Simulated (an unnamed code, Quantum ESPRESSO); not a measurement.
# CsI (Pm-3m): converging a phonon run, part 2 of 5

Wanted: convergence of the phonon frequencies of CsI (Pm-3m).

Quantum ESPRESSO 7.5; DFT PBEsol, scalar-relativistic, plane waves, PseudoDojo norm-conserving pseudopotentials.

So far. Step 2 (A probe with smearing): A gap of 3.7 eV opens on this mesh, so the crystal is taken as an insulator; the start stands at -0.45 GPa. Step 4 (Ground state): The cell stands at -0.001 GPa, close enough for phonons. The relaxed cell has a = 4.508 Å (conventional setting).

### Step 5. Zone-centre response

At q = 0 one unit cell holds all displacements; symmetry groups them into irreducible representations that are solved one by one. The response to a field gives ε∞ and the Born charges, which polar modes need.

The input, ph.in:

```
phonons
 &inputph
    prefix='x',
    outdir='./tmp',
    fildyn='g.dyn',
    tr2_ph=1.0d-18,
    epsil=.true.,
 /
0.000000000000 0.000000000000 0.000000000000
```

On the command line:

```sh
> OMP_NUM_THREADS=1 mpirun -n 2 ph.x -nk 2 -in ph.in > ph.out
```

What it wrote:

```text
[banners, grids, parts of the stress and lines that vanish by symmetry left out]
[banner, memory and clock lines left out]
Program PHONON v.7.5

     ./tmp/x.save/

     IMPORTANT: XC functional enforced from input :
     Exchange-correlation= PBESOL
                           (   1   4  10   8   0   0   0)
     Any further DFT definition will be discarded
     Please, verify this is what you really want

     G-vector sticks info

     Reading collected, re-writing distributed wavefunctions in ./tmp/

     Number and degeneracy of irreps per q-point
       N         xq(1)         xq(2)         xq(3)   N irreps
       1   0.000000000   0.000000000   0.000000000       2
        3   3

     Calculation of q =    0.0000000   0.0000000   0.0000000

     phonons

     bravais-lattice index     =            1
     lattice parameter (alat)  =       8.5187  a.u.
     unit-cell volume          =     618.1895 (a.u.)^3
     number of atoms/cell      =            2
     number of atomic types    =            2
     kinetic-energy cut-off    =      70.0000  Ry
     charge density cut-off    =     280.0000  Ry
     convergence threshold     =      1.0E-18
     beta                      =       0.7000
     number of iterations used =            4
     Exchange-correlation= PBESOL
                           (   1   4  10   8   0   0   0)

     celldm(1)=    8.51871  celldm(2)=    0.00000  celldm(3)=    0.00000
     celldm(4)=    0.00000  celldm(5)=    0.00000  celldm(6)=    0.00000

     crystal axes: (cart. coord. in units of alat)
               a(1) = (  1.0000  0.0000  0.0000 )
               a(2) = (  0.0000  1.0000  0.0000 )
               a(3) = (  0.0000  0.0000  1.0000 )

     reciprocal axes: (cart. coord. in units 2 pi/alat)
               b(1) = (  1.0000  0.0000  0.0000 )
               b(2) = (  0.0000  1.0000  0.0000 )
               b(3) = (  0.0000  0.0000  1.0000 )

     Atoms inside the unit cell:

     Cartesian axes

     site n.  atom      mass           positions (alat units)
        1  Cs    132.9055   tau(    1) = (    0.00000    0.00000    0.00000  )
        2  I     126.9045   tau(    2) = (    0.50000    0.50000    0.50000  )

     Computing dynamical matrix for
                    q = (   0.0000000   0.0000000   0.0000000 )

     49 Sym.Ops. (with q -> -q+G )

     G cutoff =  514.6904  (  48885 G-vectors)     FFT grid: ( 45, 45, 45)
     number of k points=    10
                       cart. coord. in units 2pi/alat
        k(    1) = (   0.0000000   0.0000000   0.0000000), wk =   0.0312500
        k(    2) = (   0.0000000   0.0000000   0.2500000), wk =   0.1875000
        k(    3) = (   0.0000000   0.0000000  -0.5000000), wk =   0.0937500
        [... further k-points left out ...]

     PseudoPot. # 1 for Cs read from file:
     ./pseudo/Cs.upf
     Pseudo is Norm-conserving + core correction, Zval =  9.0
     Using radial grid of 2384 points,  8 beta functions with:
                l(1) =   0
                l(2) =   0
                l(3) =   1
                l(4) =   1
                l(5) =   2
                l(6) =   2
                l(7) =   3
                l(8) =   3

     PseudoPot. # 2 for I  read from file:
     ./pseudo/I.upf
     Pseudo is Norm-conserving + core correction, Zval =  7.0
     Using radial grid of 1182 points,  6 beta functions with:
                l(1) =   0
                l(2) =   0
                l(3) =   1
                l(4) =   1
                l(5) =   2
                l(6) =   2

     Mode symmetry, O_h (m-3m)  point group:

     Electric field:
     Dielectric constant
     Born effective charges as d Force / d E

     Atomic displacements:
     There are    2 irreducible representations

     Representation     1      3 modes -  To be done

     Representation     2      3 modes -  To be done

     Alpha used in Ewald sum =   2.8000

     Electric Fields Calculation

      iter #   1   av.it.:   5.9
      thresh= 1.000E-02 alpha_mix =  0.700 |ddv_scf|^2 =  2.073E-07

      iter #   2   av.it.:  11.8
      thresh= 4.553E-05 alpha_mix =  0.700 |ddv_scf|^2 =  2.528E-08

      iter #   3   av.it.:  11.3
      thresh= 1.590E-05 alpha_mix =  0.700 |ddv_scf|^2 =  1.077E-09

      iter #   4   av.it.:  11.5
      thresh= 3.282E-06 alpha_mix =  0.700 |ddv_scf|^2 =  1.506E-10

      iter #   5   av.it.:  11.6
      thresh= 1.227E-06 alpha_mix =  0.700 |ddv_scf|^2 =  6.413E-13

      iter #   6   av.it.:  11.6
      thresh= 8.008E-08 alpha_mix =  0.700 |ddv_scf|^2 =  3.986E-15

      iter #   7   av.it.:  11.5
      thresh= 6.313E-09 alpha_mix =  0.700 |ddv_scf|^2 =  2.297E-16

      iter #   8   av.it.:  11.7
      thresh= 1.516E-09 alpha_mix =  0.700 |ddv_scf|^2 =  2.433E-18

      iter #   9   av.it.:  12.1
      thresh= 1.560E-10 alpha_mix =  0.700 |ddv_scf|^2 =  4.453E-20

     End of electric fields calculation

          Dielectric constant in cartesian axis

          (       3.589717197       0.000000000       0.000000000 )
          (       0.000000000       3.589717197       0.000000000 )
          (       0.000000000       0.000000000       3.589717197 )

          Effective charges (d Force / dE) in cartesian axis without acoustic sum rule applied (asr)

           atom    1  Cs    Mean Z*:        1.32411
      Ex  (        1.32411        0.00000        0.00000 )
      Ey  (        0.00000        1.32411        0.00000 )
      Ez  (        0.00000        0.00000        1.32411 )
           atom    2  I     Mean Z*:       -1.38365
      Ex  (       -1.38365        0.00000        0.00000 )
      Ey  (        0.00000       -1.38365        0.00000 )
      Ez  (        0.00000        0.00000       -1.38365 )

          Effective charges Sum: Mean:       -0.05954
             -0.05954        0.00000        0.00000
              0.00000       -0.05954        0.00000
              0.00000        0.00000       -0.05954

          Effective charges (d Force / dE) in cartesian axis with asr applied:
           atom    1  Cs    Mean Z*:        1.35388
      E*x (        1.35388        0.00000        0.00000 )
      E*y (        0.00000        1.35388        0.00000 )
      E*z (        0.00000        0.00000        1.35388 )
           atom    2  I     Mean Z*:       -1.35388
      E*x (       -1.35388        0.00000        0.00000 )
      E*y (        0.00000       -1.35388        0.00000 )
      E*z (        0.00000        0.00000       -1.35388 )

     Representation #   1 modes #   1   2   3

     Self-consistent Calculation

      iter #   1   av.it.:   4.6
      thresh= 1.000E-02 alpha_mix =  0.700 |ddv_scf|^2 =  8.314E-08

      iter #   2   av.it.:  11.4
      thresh= 2.883E-05 alpha_mix =  0.700 |ddv_scf|^2 =  1.665E-08

      iter #   3   av.it.:  11.4
      thresh= 1.290E-05 alpha_mix =  0.700 |ddv_scf|^2 =  1.003E-10

      iter #   4   av.it.:  12.0
      thresh= 1.002E-06 alpha_mix =  0.700 |ddv_scf|^2 =  3.950E-12

      iter #   5   av.it.:  12.1
      thresh= 1.987E-07 alpha_mix =  0.700 |ddv_scf|^2 =  1.230E-13

[...]
End of self-consistent calculation

     Convergence has been achieved

     Representation #   2 modes #   4   5   6

     Self-consistent Calculation

[...]
iter #   2   av.it.:  11.5
      thresh= 3.944E-05 alpha_mix =  0.700 |ddv_scf|^2 =  3.050E-08

      iter #   3   av.it.:  11.6
      thresh= 1.747E-05 alpha_mix =  0.700 |ddv_scf|^2 =  2.554E-10

      iter #   4   av.it.:  11.6
      thresh= 1.598E-06 alpha_mix =  0.700 |ddv_scf|^2 =  9.761E-12

      iter #   5   av.it.:  11.8
      thresh= 3.124E-07 alpha_mix =  0.700 |ddv_scf|^2 =  1.949E-13

      iter #   6   av.it.:  11.5
      thresh= 4.415E-08 alpha_mix =  0.700 |ddv_scf|^2 =  1.777E-15

      iter #   7   av.it.:  11.6
      thresh= 4.215E-09 alpha_mix =  0.700 |ddv_scf|^2 =  1.094E-16

      iter #   8   av.it.:  11.6
      thresh= 1.046E-09 alpha_mix =  0.700 |ddv_scf|^2 =  5.035E-19

     End of self-consistent calculation

     Convergence has been achieved

     Number of q in the star =    1
     List of q in the star:
          1   0.000000000   0.000000000   0.000000000

          Dielectric constant in cartesian axis

          (       3.589717197       0.000000000       0.000000000 )
          (       0.000000000       3.589717197       0.000000000 )
          (       0.000000000       0.000000000       3.589717197 )

          Effective charges (d Force / dE) in cartesian axis without acoustic sum rule applied (asr)

           atom    1  Cs    Mean Z*:        1.32411
      Ex  (        1.32411        0.00000        0.00000 )
      Ey  (        0.00000        1.32411        0.00000 )
      Ez  (        0.00000        0.00000        1.32411 )
           atom    2  I     Mean Z*:       -1.38365
      Ex  (       -1.38365        0.00000        0.00000 )
      Ey  (        0.00000       -1.38365        0.00000 )
      Ez  (        0.00000        0.00000       -1.38365 )

          Effective charges Sum: Mean:       -0.05954
             -0.05954        0.00000        0.00000
              0.00000       -0.05954        0.00000
              0.00000        0.00000       -0.05954

          Effective charges (d Force / dE) in cartesian axis with asr applied:
           atom    1  Cs    Mean Z*:        1.35388
      E*x (        1.35388        0.00000        0.00000 )
      E*y (        0.00000        1.35388        0.00000 )
      E*z (        0.00000        0.00000        1.35388 )
           atom    2  I     Mean Z*:       -1.35388
      E*x (       -1.35388        0.00000        0.00000 )
      E*y (        0.00000       -1.35388        0.00000 )
      E*z (        0.00000        0.00000       -1.35388 )

     Diagonalizing the dynamical matrix

     q = (    0.000000000   0.000000000   0.000000000 )

 **************************************************************************
     freq (    1) =      -0.052282 [THz] =      -1.743954 [cm-1]
     freq (    2) =      -0.052282 [THz] =      -1.743954 [cm-1]
     freq (    3) =      -0.052282 [THz] =      -1.743954 [cm-1]
     freq (    4) =       1.733071 [THz] =      57.809039 [cm-1]
     freq (    5) =       1.733071 [THz] =      57.809039 [cm-1]
     freq (    6) =       1.733071 [THz] =      57.809039 [cm-1]
 **************************************************************************

     Mode symmetry, O_h (m-3m)  point group:

     freq (   1-   3) =         -1.7  [cm-1]   --> T_1u G_15  G_4- I
     freq (   4-   6) =         57.8  [cm-1]   --> T_1u G_15  G_4- I
```

Read from the output:

```
miss of the charge sum rule                                       : 0.05954 e
largest acoustic frequency at the zone centre before the sum rule : -1.74 cm⁻¹
highest optical zone-centre mode (no LO-TO term)                  : 57.81 cm⁻¹
lowest optical zone-centre mode                                   : 57.81 cm⁻¹
mean high-frequency dielectric constant                           : 3.590
largest Born charge in size (third of the trace)                  : 1.384 e
```

Born charge (rows field, columns displacement), before the sum rule (e), principal values of the symmetric part by kind of site:

```
atom  atoms with these values    low  middle   high   mean
 Cs1                        1   1.32    1.32   1.32   1.32
  I2                        1  -1.38   -1.38  -1.38  -1.38
```

In full for I2:

```
-1.38  0.00  0.00
 0.00 -1.38  0.00
 0.00  0.00 -1.38
```

High-frequency dielectric tensor:

```
3.59 0.00 0.00
0.00 3.59 0.00
0.00 0.00 3.59
```

The acoustic modes at Γ come out as far as 1.7 cm⁻¹ from zero, where they should vanish, a small numerical error; the Born charges miss their sum rule by 0.060 e, too much: mesh or cutoff is short for the field response.

### Step 6. Modes with the sum rule

A rigid shift of the crystal must cost nothing, but grids and finite bases break this; the acoustic sum rule is imposed before the matrix is diagonalised again. With Born charges the intensities follow, and the static dielectric tensor.

The input, dynmat.in:

```
 &input
    fildyn='g.dyn',
    asr='simple',
    fileig='dynmat.eig',
    lperm=.true.,
 /
```

On the command line:

```sh
> dynmat.x -in dynmat.in > dynmat.out
```

What it wrote:

```text
[banner, memory and clock lines left out]
Program DYNMAT v.7.5

     Reading Dynamical Matrix from file g.dyn
     ...Force constants read
     ...epsilon and Z* read
     A direction for q was not specified:TO-LO splitting will be absent

     Polarizability (A^3 units)
     multiply by 0.536700 for Clausius-Mossotti correction
        18.878501    0.000000    0.000000
         0.000000   18.878501    0.000000
         0.000000    0.000000   18.878501

     IR activities are in (D/A)^2/amu units

# mode   [cm-1]    [THz]      IR
    1      0.00    0.0000    0.0000
    2      0.00    0.0000    0.0000
    3      0.00    0.0000    0.0000
    4     57.83    1.7338    0.6514
    5     57.83    1.7338    0.6514
    6     57.83    1.7338    0.6514

Electronic dielectric permittivity tensor (relative, adimensional)
         3.589717    0.000000    0.000000
         0.000000    3.589717    0.000000
         0.000000    0.000000    3.589717

 ... with zone-center polar mode contributions
         8.124107    0.000000    0.000000
         0.000000    8.124107    0.000000
         0.000000    0.000000    8.124107
```

Read from the output:

| Item | Value |
| --- | --- |
| highest optical zone-centre mode (no LO-TO term) | 57.83 cm⁻¹ |
| lowest optical zone-centre mode | 57.83 cm⁻¹ |
| mean static dielectric constant | 8.124 |

Unit eigenvectors of the mass-weighted matrix after the sum rule; no LO-TO term. The modes at Γ (shares of kinetic energy by element, %):

```
mode  frequency (cm⁻¹)  symmetry  Cs %  I %
   1               0.0  acoustic    51   49
   2               0.0  acoustic    51   49
   3               0.0  acoustic    51   49
   4              57.8       T1u    49   51
   5              57.8       T1u    49   51
   6              57.8       T1u    49   51
```

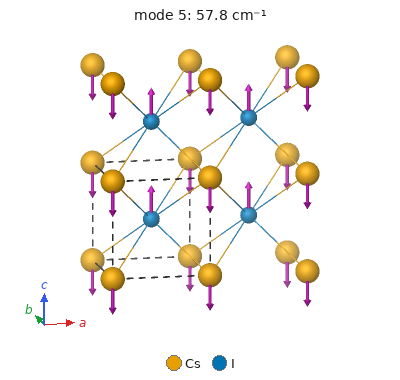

Displacement patterns of mode 5 at Γ; arrows are exaggerated. 2×1×2 cells are drawn. Some periodic images of atoms are drawn too.

Degenerate modes summed, no LO-TO term. Infrared lines, with heights relative to the strongest:

```
position (cm⁻¹)  lines merged  label  IR intensity, relative
             58             3    T1u                     100
```

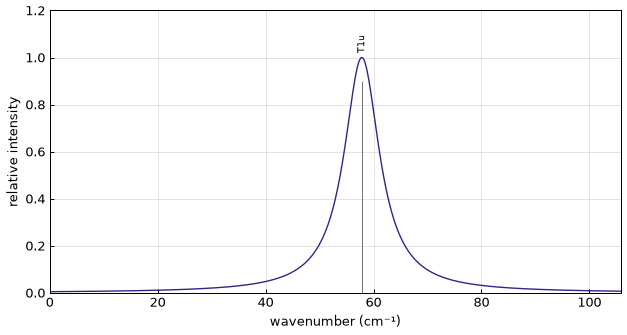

The infrared spectrum, broadened with Lorentzians of width 8 cm⁻¹; bars mark the lines.

Static dielectric tensor (ions relaxed, fixed cell):

```
8.12 0.00 0.00
0.00 8.12 0.00
0.00 0.00 8.12
```

The rule moves no optical mode by more than 0.1 cm⁻¹.

### Step 7. The LO-TO splitting (1 0 0)

A longitudinal polar mode sets up a macroscopic field that stiffens it; the term hangs on the direction from which q goes to zero.

The input, dynmat.in:

```
 &input
    fildyn='g.dyn',
    asr='simple',
    fileig='dynmat.eig',
    q(1)=1.0,
    q(2)=0.0,
    q(3)=0.0,
 /
```

On the command line:

```sh
> dynmat.x -in dynmat.in > dynmat.out
```

What it wrote:

```text
[banner, memory and clock lines left out]
Program DYNMAT v.7.5

     Reading Dynamical Matrix from file g.dyn
     ...Force constants read
     ...epsilon and Z* read

     Polarizability (A^3 units)
     multiply by 0.536700 for Clausius-Mossotti correction
        18.878501    0.000000    0.000000
         0.000000   18.878501    0.000000
         0.000000    0.000000   18.878501

     IR activities are in (D/A)^2/amu units

# mode   [cm-1]    [THz]      IR
    1     -0.00   -0.0000    0.0000
    2      0.00    0.0000    0.0000
    3      0.00    0.0000    0.0000
    4     57.83    1.7338    0.6514
    5     57.83    1.7338    0.6514
    6     87.01    2.6084    0.6514
```

This step gave:

```yaml
highest_mode_moved_by_the_lo_to_term: 87.01 cm⁻¹
```

Zone-centre frequencies as printed; negative means imaginary. Modes:

```
mode  frequency (cm⁻¹)
   1                 0
   2                 0
   3                 0
   4             57.83
   5             57.83
   6             87.01
```

The field moves one mode, from 58 to 87 cm⁻¹; the others stay.

### Step 8. Zone-centre response, alpha_mix 0.1

Mixing decides how fast the response converges, and should not change where it ends.

It starts from a fresh copy of the ground state of step 4.

The input, ph.in:

```
phonons
 &inputph
    prefix='x',
    outdir='./tmp',
    fildyn='s.dyn',
    tr2_ph=1.0d-18,
    epsil=.true.,
    alpha_mix(1)=0.1,
    niter_ph=60,
 /
0.000000000000 0.000000000000 0.000000000000
```

On the command line:

```sh
> OMP_NUM_THREADS=1 mpirun -n 2 ph.x -nk 2 -in ph.in > ph.out
```

What it wrote:

```text
[banners, grids, parts of the stress and lines that vanish by symmetry left out]
[banner, memory and clock lines left out]
Program PHONON v.7.5

[...]
Exchange-correlation= PBESOL
                           (   1   4  10   8   0   0   0)
[...]
kinetic-energy cut-off    =      70.0000  Ry
     charge density cut-off    =     280.0000  Ry
     convergence threshold     =      1.0E-18
[...]
Exchange-correlation= PBESOL
                           (   1   4  10   8   0   0   0)
[...]
q = (   0.0000000   0.0000000   0.0000000 )
     49 Sym.Ops. (with q -> -q+G )
     G cutoff =  514.6904  (  48885 G-vectors)     FFT grid: ( 45, 45, 45)
     number of k points=    10
[...]
Mode symmetry, O_h (m-3m)  point group:
[...]
Dielectric constant
[...]
End of electric fields calculation
          Dielectric constant in cartesian axis
          (       3.589716898       0.000000000       0.000000000 )
[...]
Ey  (        0.00000        1.32411        0.00000 )
      Ez  (        0.00000        0.00000        1.32411 )
           atom    2  I     Mean Z*:       -1.38365
      Ex  (       -1.38365        0.00000        0.00000 )
      Ey  (        0.00000       -1.38365        0.00000 )
      Ez  (        0.00000        0.00000       -1.38365 )
          Effective charges Sum: Mean:       -0.05954
[...]
Effective charges (d Force / dE) in cartesian axis with asr applied:
           atom    1  Cs    Mean Z*:        1.35388
[...]
atom    2  I     Mean Z*:       -1.35388
[...]
q = (    0.000000000   0.000000000   0.000000000 )
[...]
freq (    1) =      -0.048138 [THz] =      -1.605714 [cm-1]
     freq (    2) =      -0.048138 [THz] =      -1.605714 [cm-1]
     freq (    3) =      -0.048138 [THz] =      -1.605714 [cm-1]
     freq (    4) =       1.733038 [THz] =      57.807928 [cm-1]
     freq (    5) =       1.733038 [THz] =      57.807928 [cm-1]
     freq (    6) =       1.733038 [THz] =      57.807928 [cm-1]
[...]
Mode symmetry, O_h (m-3m)  point group:
     freq (   1-   3) =         -1.6  [cm-1]   --> T_1u G_15  G_4- I
     freq (   4-   6) =         57.8  [cm-1]   --> T_1u G_15  G_4- I
```

The highest optical mode without the LO-TO term lies at 57.8 cm⁻¹; 43 response iterations.

### Step 9. Linear response at Γ, alpha_mix 0.3

It starts from a fresh copy of the ground state of step 4.

Changes to ph.in since step 8:

```diff
@@ -7,3 +7,3 @@
     epsil=.true.,
-    alpha_mix(1)=0.1,
+    alpha_mix(1)=0.3,
     niter_ph=60,
```

What it wrote:

```text
[banners, grids, parts of the stress and lines that vanish by symmetry left out]
[banner, memory and clock lines left out]
Program PHONON v.7.5

[...]
Exchange-correlation= PBESOL
                           (   1   4  10   8   0   0   0)
[...]
kinetic-energy cut-off    =      70.0000  Ry
     charge density cut-off    =     280.0000  Ry
     convergence threshold     =      1.0E-18
[...]
Exchange-correlation= PBESOL
                           (   1   4  10   8   0   0   0)
[...]
q = (   0.0000000   0.0000000   0.0000000 )
     49 Sym.Ops. (with q -> -q+G )
     G cutoff =  514.6904  (  48885 G-vectors)     FFT grid: ( 45, 45, 45)
     number of k points=    10
[...]
Mode symmetry, O_h (m-3m)  point group:
[...]
Dielectric constant
[...]
End of electric fields calculation
          Dielectric constant in cartesian axis
          (       3.589716875       0.000000000       0.000000000 )
[...]
Ey  (        0.00000        1.32411        0.00000 )
      Ez  (        0.00000        0.00000        1.32411 )
           atom    2  I     Mean Z*:       -1.38365
      Ex  (       -1.38365        0.00000        0.00000 )
      Ey  (        0.00000       -1.38365        0.00000 )
      Ez  (        0.00000        0.00000       -1.38365 )
          Effective charges Sum: Mean:       -0.05954
[...]
Effective charges (d Force / dE) in cartesian axis with asr applied:
           atom    1  Cs    Mean Z*:        1.35388
[...]
atom    2  I     Mean Z*:       -1.35388
[...]
q = (    0.000000000   0.000000000   0.000000000 )
[...]
freq (    1) =      -0.054835 [THz] =      -1.829114 [cm-1]
     freq (    2) =      -0.054835 [THz] =      -1.829114 [cm-1]
     freq (    3) =      -0.054835 [THz] =      -1.829114 [cm-1]
     freq (    4) =       1.732968 [THz] =      57.805574 [cm-1]
     freq (    5) =       1.732968 [THz] =      57.805574 [cm-1]
     freq (    6) =       1.732968 [THz] =      57.805574 [cm-1]
[...]
Mode symmetry, O_h (m-3m)  point group:
     freq (   1-   3) =         -1.8  [cm-1]   --> T_1u G_15  G_4- I
     freq (   4-   6) =         57.8  [cm-1]   --> T_1u G_15  G_4- I
```

The highest optical mode without the LO-TO term lies at 57.8 cm⁻¹, +0.0 from the run before; 34 response iterations.

[end of part 2 of 5]

[Host names and launcher messages were left out of these logs when they were recorded.]

[Logs are printed without paths, hosts, clocks, repeated set-up lines and the standing remarks that a program may print on its own settings, such as how far it seeks lower states.]

[Hosts, paths, dates, database ids (printed as entryN), source tags and the programs' standing remarks are cut or masked in the printed files.]
